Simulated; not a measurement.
# Bands of NaNbO₃ along high-symmetry lines

NaNbO₃, cubic, space group Pm3̄m (No. 221); a = 3.906 Å. The bands below were calculated with the LDA functional (a plane-wave cutoff of 420 eV and 6 × 6 × 6 k-points). Dots are the computed points. Zero is the top of the valence band.

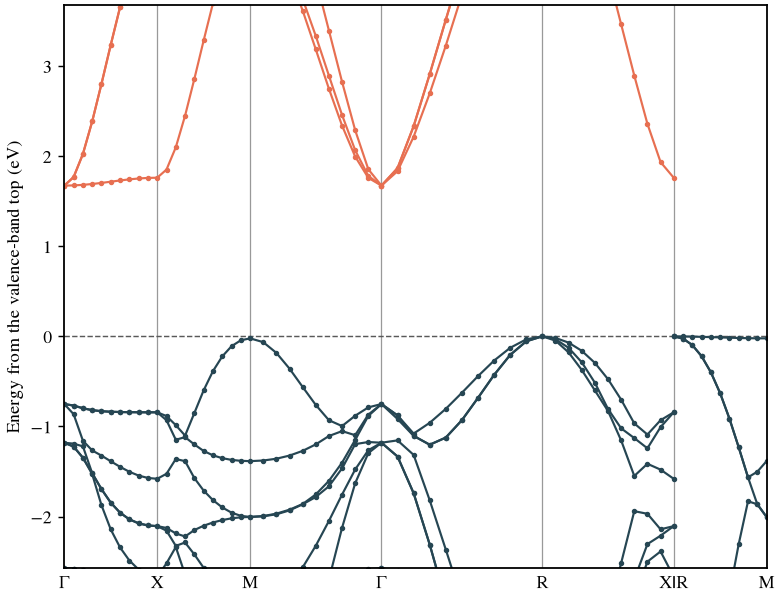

On the lines shown, the highest filled state is at R, the lowest empty one at Γ. That makes an indirect gap of 1.67 eV. Vertical transitions start at 2.42 eV, at Γ. Gaps from LDA tend to fall short of measured ones, often by a third or more.

Measured cost: 7.5 s on 1 × NVIDIA H100 80GB HBM3 (shared by up to 6 runs) with 2 threads of AMD EPYC 7R13 (Zen 3), shared host (SCF and bands, LDA, NaNbO3, 5 atoms, k-mesh 6×6×6, cutoff 420 eV).
